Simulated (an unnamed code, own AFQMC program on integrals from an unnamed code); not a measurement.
**CH2N (doublet): quantum Monte Carlo beside coupled cluster at distance H1–H2 along a hydrogen transfer = 0.936 Å, cc-pVTZ**

How near does AFQMC come to the top of the ladder for CH2N (doublet)?

Method: cc-pVTZ, frozen cores; program: unnamed code, Gaussian basis, and an in-house AFQMC program on its integrals; all values are calculated.

Plan: PBE (unrestricted); CCSD(T) on UHF; r2SCAN (unrestricted); PBE0 (unrestricted); B3LYP (unrestricted); wB97M-V (unrestricted); B2PLYP (unrestricted); CCSDT(Q) on UHF; Phaseless AFQMC, CISD trial on UHF.

## 1. The geometry

The geometry derives from fragments relaxed apart (PBE0/def2-TZVP) and kept rigid, so it is no stationary point. A hydrogen atom is moved between rigid fragments.

4 atoms, charge 0, spin multiplicity 2.

Atoms are counted from 1 here; the program's logs count them from 0.

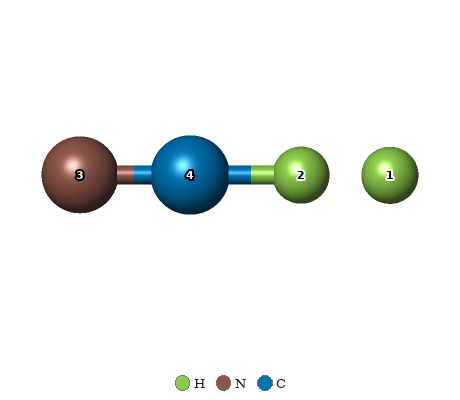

The structure; hydrogen green, nitrogen brown, carbon blue; atoms are numbered from 1 in the order of the file.

## 2. PBE (unrestricted)

File in.yaml:

```yaml
crystal:
  periodic: [false, false, false]
  atoms:
    - {symbol: H, position_ang: [0.000000, 0.000000, -1.575521]}
    - {symbol: H, position_ang: [0.000000, 0.000000, -0.639521]}
    - {symbol: N, position_ang: [0.000000, 0.000000, 1.687563]}
    - {symbol: C, position_ang: [0.000000, 0.000000, 0.527479]}
basis:
  gaussian: {orbitals: cc-pVTZ}
magnetization: {spin_polarized: true, initial_magnetization: 1}
hamiltonian: {xc: {name: PBE}}
output: {orbitals: {seedname: orbitals}}
```

Launch:

```console
dft run in.yaml --threads 1 --pin off --events-out ev --progress --plain --max-ram 5632MiB --backend cpu
```

Output:

```text
Functional definition: PBE
  name "PBE"
  cite "Perdew, Burke & Ernzerhof, Phys. Rev. Lett. 77, 3865 (1996) doi:10.1103/PhysRevLett.77.3865"
  parent pbe
  parameter kappa = 0.804
  parameter beta = 0.06672455060314922
  exchange = pbe_x(kappa = kappa, mu = beta*pi^2/3)
  correlation = pbe_c(beta = beta)
459 factors; their error is unknown
mean field evaluation 1: about -2548.4227 eV, gradient 3.3e1 eV
mean field evaluation 2: about -2513.0605 eV, gradient 8.0e1 eV
mean field evaluation 4: about -2552.6910 eV, gradient 6.6e0 eV
mean field evaluation 8: about -2552.9990 eV, gradient 1.3e-1 eV
mean field evaluation 16: about -2552.9908 eV, gradient 1.6e-5 eV
mean field -2552.99077233 eV, -93.8206804038 hartree, gradient 1.6e-5 eV, S^2 0.754402; 0 other end points of the search recorded, 0 dependent functions left out
reference -2552.99079863 eV, -93.8206813702 hartree; 8, 7 occupied and 80, 81 virtual orbitals, 459 factors
Total energy: -2552.99079863 eV, -93.8206813702 hartree
```

Run time: 0.84 s. Hardware: 1 thread of AMD EPYC 7R13 (Zen 3), shared host; peak memory 1.8 GiB.

From the report: ⟨S²⟩ of the determinant 0.754 (pure doublet: 0.75).

## 3. CCSD(T) on UHF

Changes to in.yaml since step 2:

```diff
@@ -10,3 +10,2 @@
 magnetization: {spin_polarized: true, initial_magnetization: 1}
-hamiltonian: {xc: {name: PBE}}
-output: {orbitals: {seedname: orbitals}}
+correlation: {method: ccsd_t, electrons: outside_noble_gas, hamiltonian_folder: ham}
```

Launch:

```console
dft run in.yaml --threads 1 --pin off --events-out ev --progress --plain --max-ram 16896MiB --backend cuda --devices 0, --max-vram 18GiB
```

Output, shortened:

```text
Functional definition: HF
  name "HF"
  cite "Fock, Z. Phys. 61, 126 (1930) doi:10.1007/BF01340294"
  parent pbe
[...]
503 factors; integrals over basis functions are off by at most 1.3e-3 eV
[...]
mean field -2540.54612207 eV, -93.3633479420 hartree, gradient 1.3e-6 eV, S^2 0.923575; 2 other end points of the search recorded, 0 dependent functions left out
2 core orbitals not correlated: weight in the atoms' cores, before any rotation towards them, 1.000 or more for the frozen orbitals, at most 0.000 for the correlated occupied ones
reference -2540.54612207 eV, -93.3633479420 hartree; 6, 5 occupied and 80, 81 virtual orbitals, 503 factors
second order -9.28982456 eV of doubles, -0.00000000 eV of singles
cycle   1  -9.17634184 eV  change    1.1e-1 eV  update   1.0e-1
[...]
cycle  12  -9.82046392 eV  change    1.1e-6 eV  update   1.1e-5
perturbative correction -0.51520529 eV, -0.0189334450 hartree
Total energy: -2550.88179127 eV, -93.7431767796 hartree
```

Run time: 1.9 s. Hardware: 1 × NVIDIA H100 80GB HBM3 with 1 thread of AMD EPYC 7R13 (Zen 3), shared host; peak host memory 1.8 GiB.

From the report: ⟨S²⟩ of the determinant 0.924 (pure doublet: 0.75); correlation -10.3357 eV; T1 0.045; largest double amplitude 0.09.

This run also writes the integrals to the folder ham.

## 4. r2SCAN (unrestricted)

Changes to in.yaml since step 3:

```diff
@@ -10,2 +10,2 @@
 magnetization: {spin_polarized: true, initial_magnetization: 1}
-correlation: {method: ccsd_t, electrons: outside_noble_gas, hamiltonian_folder: ham}
+hamiltonian: {xc: {name: r2SCAN}}
```

Launch:

```console
dft run in.yaml --threads 1 --pin off --events-out ev --progress --plain --max-ram 5632MiB --backend cpu
```

Output:

```text
Functional definition: r2SCAN
  name "r2SCAN"
  cite "Furness, Kaplan, Ning, Perdew & Sun, J. Phys. Chem. Lett. 11, 8208 (2020) doi:10.1021/acs.jpclett.0c02405"
  cite "Furness, Kaplan, Ning, Perdew & Sun, J. Phys. Chem. Lett. 11, 9248 (2020) doi:10.1021/acs.jpclett.0c03077"
  parent r2scan
  parameter k0 = 0.174
  parameter k1 = 0.065
  parameter a1 = 4.9479
  exchange = r2scan_x(k0 = k0, k1 = k1, a1 = a1)
  correlation = r2scan_c
459 factors; their error is unknown
mean field evaluation 1: about -2550.7561 eV, gradient 3.0e1 eV
mean field evaluation 2: about -2523.7251 eV, gradient 7.3e1 eV
mean field evaluation 4: about -2554.4754 eV, gradient 4.6e0 eV
mean field evaluation 8: about -2554.6311 eV, gradient 1.4e-1 eV
mean field evaluation 16: about -2554.6230 eV, gradient 7.6e-5 eV
mean field -2554.62300258 eV, -93.8806637591 hartree, gradient 8.6e-5 eV, S^2 0.759388; 0 other end points of the search recorded, 0 dependent functions left out
reference -2554.62301095 eV, -93.8806640669 hartree; 8, 7 occupied and 80, 81 virtual orbitals, 459 factors
Total energy: -2554.62301095 eV, -93.8806640669 hartree
```

It took 1.5 s on 1 thread of AMD EPYC 7R13 (Zen 3), shared host; peak memory 1.8 GiB.

From the report: ⟨S²⟩ of the determinant 0.759 (pure doublet: 0.75).

## 5. PBE0 (unrestricted)

Changes to in.yaml since step 4:

```diff
@@ -10,2 +10,3 @@
 magnetization: {spin_polarized: true, initial_magnetization: 1}
-hamiltonian: {xc: {name: r2SCAN}}
+hamiltonian: {xc: {name: PBE0}}
+output: {orbitals: {seedname: orbitals}}
```

Same command.

Output:

```text
Functional definition: PBE0
  name "PBE0"
  cite "Adamo & Barone, J. Chem. Phys. 110, 6158 (1999) doi:10.1063/1.478522"
  cite "Perdew, Burke & Ernzerhof, Phys. Rev. Lett. 77, 3865 (1996) doi:10.1103/PhysRevLett.77.3865"
  parent pbe
  parameter a = 0.25
  parameter kappa = 0.804
  parameter beta = 0.06672455060314922
  exchange = (1 - a)*pbe_x(kappa = kappa, mu = beta*pi^2/3) + a*exact_x
  correlation = pbe_c(beta = beta)
471 factors; their error is unknown
mean field evaluation 1: about -2549.6269 eV, gradient 2.8e1 eV
mean field evaluation 2: about -2537.3839 eV, gradient 5.6e1 eV
mean field evaluation 4: about -2552.8150 eV, gradient 2.8e0 eV
mean field evaluation 8: about -2552.8630 eV, gradient 8.7e-2 eV
mean field evaluation 16: about -2552.8631 eV, gradient 1.1e-4 eV
mean field -2552.86306498 eV, -93.8159872453 hartree, gradient 2.3e-5 eV, S^2 0.758416; 0 other end points of the search recorded, 0 dependent functions left out
reference -2552.86308548 eV, -93.8159879986 hartree; 8, 7 occupied and 80, 81 virtual orbitals, 471 factors
Total energy: -2552.86308548 eV, -93.8159879986 hartree
```

It took 0.97 s on 1 thread of AMD EPYC 7R13 (Zen 3), shared host; peak memory 1.8 GiB.

From the report: ⟨S²⟩ of the determinant 0.758 (pure doublet: 0.75).

## 6. B3LYP (unrestricted)

Changes to in.yaml since step 5:

```diff
@@ -10,3 +10,2 @@
 magnetization: {spin_polarized: true, initial_magnetization: 1}
-hamiltonian: {xc: {name: PBE0}}
-output: {orbitals: {seedname: orbitals}}
+hamiltonian: {xc: {name: B3LYP}}
```

Launched as before.

Output, shortened:

```text
Functional definition: B3LYP
  name "B3LYP"
  cite "Stephens, Devlin, Chabalowski & Frisch, J. Phys. Chem. 98, 11623 (1994) doi:10.1021/j100096a001"
  cite "Becke, Phys. Rev. A 38, 3098 (1988) doi:10.1103/PhysRevA.38.3098"
  cite "Lee, Yang & Parr, Phys. Rev. B 37, 785 (1988) doi:10.1103/PhysRevB.37.785"
  cite "Vosko, Wilk & Nusair, Can. J. Phys. 58, 1200 (1980) doi:10.1139/p80-159"
[...]
459 factors; their error is unknown
[...]
mean field -2556.19455065 eV, -93.9384170856 hartree, gradient 1.7e-5 eV, S^2 0.756589; 0 other end points of the search recorded, 0 dependent functions left out
reference -2556.19473031 eV, -93.9384236879 hartree; 8, 7 occupied and 80, 81 virtual orbitals, 459 factors
Total energy: -2556.19473031 eV, -93.9384236879 hartree
```

Wall time 0.94 s (1 thread of AMD EPYC 7R13 (Zen 3), shared host); peak memory 1.8 GiB.

From the report: ⟨S²⟩ of the determinant 0.757 (pure doublet: 0.75).

## 7. wB97M-V (unrestricted)

Changes to in.yaml since step 6:

```diff
@@ -10,2 +10,3 @@
 magnetization: {spin_polarized: true, initial_magnetization: 1}
-hamiltonian: {xc: {name: B3LYP}}
+hamiltonian: {xc: {name: wB97M-V}}
+output: {orbitals: {seedname: orbitals}}
```

The command is unchanged.

Output, shortened:

```text
Functional definition: wB97M-V
  name "wB97M-V"
  cite "Mardirossian & Head-Gordon, J. Chem. Phys. 144, 214110 (2016) doi:10.1063/1.4952647"
  cite "Becke, J. Chem. Phys. 107, 8554 (1997) doi:10.1063/1.475007"
  cite "Vydrov & Van Voorhis, J. Chem. Phys. 133, 244103 (2010) doi:10.1063/1.3521275"
  # Of w^i u^j: cxij and so on, Table III.
[...]
  gx(w, u) = 1 - cx + cx01*u + cx10*w
  gss(w, u) = css00 + css04*u^4 + css10*w + css20*w^2 + css43*w^4*u^3
  gos(w, u) = cos00 + cos10*w + (cos20 + cos21*u)*w^2 + (cos60 + cos61*u)*w^6
[...]
      + integral(e_c_pw_mod_opposite_spin*gos(b97_w_opposite, b97_u_opposite)) + vv10(b, c)
459 factors; their error is unknown
108 factors; integrals over basis functions are off by at most 5.2e-5 eV
[...]
mean field -2554.89973097 eV, -93.8908333399 hartree, gradient 3.3e-5 eV, S^2 0.755269; 0 other end points of the search recorded, 0 dependent functions left out
reference -2554.89975928 eV, -93.8908343803 hartree; 8, 7 occupied and 80, 81 virtual orbitals, 459 factors
Total energy: -2554.89975928 eV, -93.8908343803 hartree
```

It took 2.9 s on 1 thread of AMD EPYC 7R13 (Zen 3), shared host; peak memory 1.8 GiB.

From the report: ⟨S²⟩ of the determinant 0.755 (pure doublet: 0.75).

## 8. B2PLYP (unrestricted)

Changes to in.yaml since step 7:

```diff
@@ -10,3 +10,3 @@
 magnetization: {spin_polarized: true, initial_magnetization: 1}
-hamiltonian: {xc: {name: wB97M-V}}
-output: {orbitals: {seedname: orbitals}}
+hamiltonian: {xc: {name: B2PLYP}}
+correlation: {electrons: outside_noble_gas}
```

Launched as before.

Output, shortened:

```text
Functional definition: B2PLYP
  name "B2PLYP"
  cite "Grimme, J. Chem. Phys. 124, 034108 (2006) doi:10.1063/1.2148954"
  cite "Becke, Phys. Rev. A 38, 3098 (1988) doi:10.1103/PhysRevA.38.3098"
  cite "Lee, Yang & Parr, Phys. Rev. B 37, 785 (1988) doi:10.1103/PhysRevB.37.785"
[...]
503 factors; integrals over basis functions are off by at most 1.3e-3 eV
[...]
mean field -2550.77397158 eV, -93.7392144790 hartree, gradient 3.7e-6 eV, S^2 0.768047; 0 other end points of the search recorded, 0 dependent functions left out
2 core orbitals not correlated: weight in the atoms' cores, before any rotation towards them, 1.000 or more for the frozen orbitals, at most 0.000 for the correlated occupied ones
reference -2550.77408807 eV, -93.7392187598 hartree; 6, 5 occupied and 80, 81 virtual orbitals, 503 factors
second order -12.19490254 eV of doubles, -0.00000000 eV of singles
Total energy: -2554.06671175 eV, -93.8602204484 hartree
```

It took 1.1 s on 1 thread of AMD EPYC 7R13 (Zen 3), shared host; peak memory 1.8 GiB.

From the report: ⟨S²⟩ of the determinant 0.768 (pure doublet: 0.75).

## 9. CCSDT(Q) on UHF

Changes to in.yaml since step 8:

```diff
@@ -10,3 +10,2 @@
 magnetization: {spin_polarized: true, initial_magnetization: 1}
-hamiltonian: {xc: {name: B2PLYP}}
-correlation: {electrons: outside_noble_gas}
+correlation: {method: ccsdt_q, electrons: outside_noble_gas}
```

Launch:

```console
dft run in.yaml --threads 1 --pin off --events-out ev --progress --plain --max-ram 16896MiB --backend cuda --devices 0, --max-vram 18GiB
```

Output, shortened:

```text
Functional definition: HF
  name "HF"
  cite "Fock, Z. Phys. 61, 126 (1930) doi:10.1007/BF01340294"
  parent pbe
[...]
1033 factors; integrals over basis functions are off by at most 2.5e-7 eV
[...]
mean field -2540.54613913 eV, -93.3633485689 hartree, gradient 1.2e-6 eV, S^2 0.923576; 2 other end points of the search recorded, 0 dependent functions left out
2 core orbitals not correlated: weight in the atoms' cores, before any rotation towards them, 1.000 or more for the frozen orbitals, at most 0.000 for the correlated occupied ones
reference -2540.54613913 eV, -93.3633485689 hartree; 6, 5 occupied and 80, 81 virtual orbitals, 1033 factors
second order -9.28984186 eV of doubles, -0.00000000 eV of singles
cycle   1  -9.17633047 eV  change    1.1e-1 eV  update   1.2e-1
[...]
cycle  21  -10.34893331 eV  change    1.2e-6 eV  update   3.5e-7
perturbative correction -0.04829492 eV, -0.0017748054 hartree
Total energy: -2550.94336735 eV, -93.7454396587 hartree
```

Run time: 11 s. Hardware: 1 × NVIDIA H100 80GB HBM3 with 1 thread of AMD EPYC 7R13 (Zen 3), shared host; peak host memory 1.8 GiB.

From the report: ⟨S²⟩ of the determinant 0.924 (pure doublet: 0.75); correlation -10.3972 eV; T1 0.047; largest double amplitude 0.10.

## 10. Phaseless AFQMC, CISD trial on UHF

It reads the integrals that the CCSD(T) run on this determinant wrote.

Launch:

```console
afqmc ham --method phaseless --trial cisd --walkers 1600 --populations 20 --least-time 60 --time-step 0.005 --steps-per-block 50 --equilibration-blocks 28 --max-blocks 4000 --target-error 0.0002 --factor-cut 1e-05 --start spin_pure --seed 1631 --release-times 0.24,0.51,0.99,1.62,2.4 --release-step 0.03 --release-every 3 --taylor-order 6
```

Output:

```text
orbitals 86  electrons 6 5  factors 503 of 503
reference energy -93.36334794 Eh
CCSD correlation -0.36089567 Eh in 15 cycles, weight of the determinant in the CISD state 0.8382
energy of the start -93.708666 Eh
 block  time / (1/Eh)  mean weight  energy / Eh
     1     0.250  1.0001  -93.717063
     2     0.500  0.9993  -93.727543
     3     0.750  1.0000  -93.732623
     4     1.000  0.9999  -93.736830
     5     1.250  0.9997  -93.739711
     6     1.500  1.0001  -93.741355
     7     1.750  1.0001  -93.741631
     8     2.000  1.0002  -93.743076
     9     2.250  1.0002  -93.743061
    10     2.500  1.0007  -93.745537
    11     2.750  1.0001  -93.743306
    16     4.000  1.0000  -93.743060
    21     5.250  0.9993  -93.743442
    26     6.500  1.0008  -93.750030
    31     7.750  1.0005  -93.741292
    36     9.000  1.0007  -93.745672
    41    10.250  1.0002  -93.744823
    46    11.500  1.0005  -93.739466
    51    12.750  0.9996  -93.744329
    56    14.000  1.0008  -93.744212
    61    15.250  0.9999  -93.747525
    66    16.500  1.0002  -93.742736
    71    17.750  0.9998  -93.742780
    76    19.000  0.9997  -93.743154
    81    20.250  1.0004  -93.744728
    86    21.500  0.9996  -93.743785
    91    22.750  1.0011  -93.743631
    96    24.000  1.0001  -93.741394
   101    25.250  1.0002  -93.743412
   106    26.500  1.0000  -93.742865
   111    27.750  1.0004  -93.745113
   116    29.000  1.0006  -93.744113
   121    30.250  1.0006  -93.743882
   126    31.500  0.9997  -93.744292
   131    32.750  0.9991  -93.743816
   136    34.000  1.0003  -93.743946
   141    35.250  1.0007  -93.743455
   146    36.500  1.0002  -93.742514
   151    37.750  0.9994  -93.745586
   156    39.000  1.0000  -93.746737
   161    40.250  1.0001  -93.742640
   166    41.500  0.9996  -93.744602
   171    42.750  1.0007  -93.740027
   176    44.000  0.9999  -93.747403
   181    45.250  0.9994  -93.744282
   186    46.500  1.0006  -93.744430
   191    47.750  0.9996  -93.746295
   196    49.000  0.9999  -93.743729
   201    50.250  1.0006  -93.745535
   206    51.500  0.9994  -93.747315
   211    52.750  0.9995  -93.743048
   216    54.000  0.9997  -93.742369
   221    55.250  1.0003  -93.744415
   226    56.500  1.0003  -93.746632
error from the spread of 20 populations
released: time / (1/Eh)  energy / Eh  error  mean overlap
  0.24  -93.744679  0.000179  0.9961
  0.51  -93.744973  0.000149  0.9920
  0.99  -93.745407  0.000240  0.9868
  1.62  -93.745942  0.000239  0.9751
  2.40  -93.745692  0.000379  0.9638
energy -93.744018 +/- 0.000252 Eh
```

Energy -2550.9047 ± 0.0069 eV. Caveats: constraint bias not in the error.

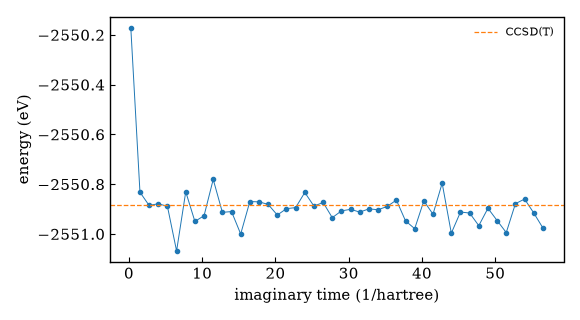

Block energies along the walk.

## 11. AFQMC on the ladder

On the UHF determinant, counted from CCSDT(Q) (a yardstick, not exact):

| level | energy (eV) | from CCSDT(Q) (kcal/mol) | statistical error (kcal/mol) |
| --- | --- | --- | --- |
| HF | -2540.5461 | +239.77 |  |
| MP2 | -2549.8359 | +25.54 |  |
| CCSD | -2550.3666 | +13.30 |  |
| CCSD(T) | -2550.8818 | +1.42 |  |
| CCSDT | -2550.8951 | +1.11 |  |
| CCSDT(Q) | -2550.9434 | 0.00 |  |
| Phaseless AFQMC, CISD trial, step 0.005, 1600 walkers | -2550.9047 | +0.89 | 0.16 |

The functionals' totals stand on their own zeros and serve differences with other points: PBE -2552.991 eV; r2SCAN -2554.623 eV; PBE0 -2552.863 eV; B3LYP -2556.195 eV; wB97M-V -2554.900 eV; B2PLYP -2554.067 eV.

## 12. Summary of results

```
                                        quantity                  value
                    CCSD(T) on UHF from CCSDT(Q)         +1.42 kcal/mol
Phaseless AFQMC, CISD trial on UHF from CCSDT(Q)  +0.89 ± 0.16 kcal/mol
```

In words: On UHF the phaseless walk with the CISD trial lies +0.89 kcal/mol from CCSDT(Q), 6 times its error bar. Error bars are statistical and leave out the constraint, the time step and what remains of the start.
